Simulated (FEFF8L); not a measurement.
# Fine structure above the Au L₃ edge of MnAu₂

MnAu₂, tetragonal, space group I4/mmm (No. 139); a = 3.363 Å and c = 8.592 Å. The EXAFS of the Au atoms was computed with FEFF from the structure: scattering paths within 5.3 Å, amplitude factor 1. Left: the oscillations, weighted by k². Right: the size of their Fourier transform over k from 3 to 14.5 1/Å. Ticks at the foot mark the neighbours' distances.

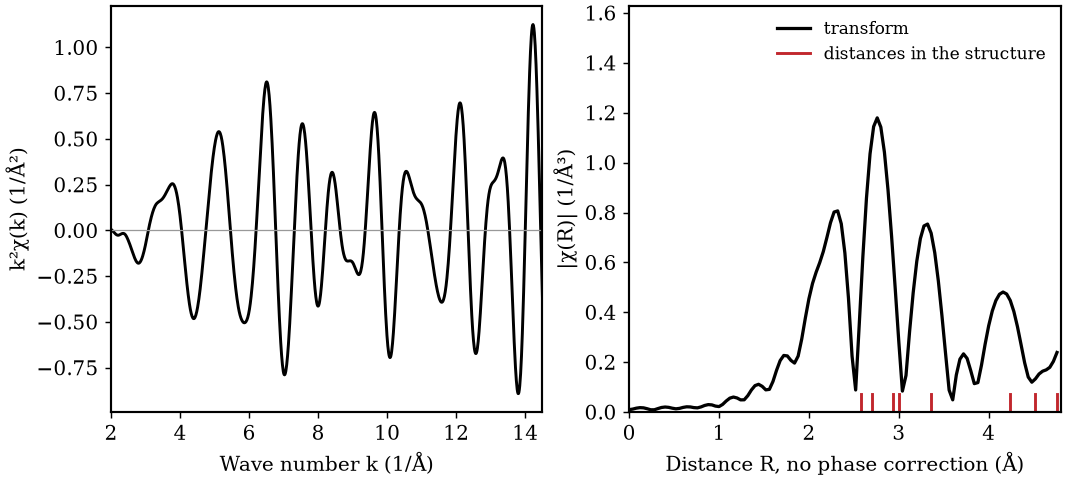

The nearest neighbours are one Au at 2.58 Å, four Mn at 2.70 Å, four Au at 2.93 Å and one Mn at 3.01 Å. The transform's peaks needn't stand at these distances: no phase correction is made, shells interfere, scattering over several neighbours adds peaks of its own, and a heavy neighbour alone can give two peaks. The highest peak lies at 2.76 Å. The curves are for 150 K; the thermal damping follows a Debye model with 220 K, an assumed value. One Debye temperature serves for all pairs, so stiff bonds are damped too much and soft ones too little.

Run time: 1.2 s on 1 thread of AMD EPYC 7R43 (Zen 3), shared host (FEFF8L, EXAFS paths, MnAu2, core hole full).
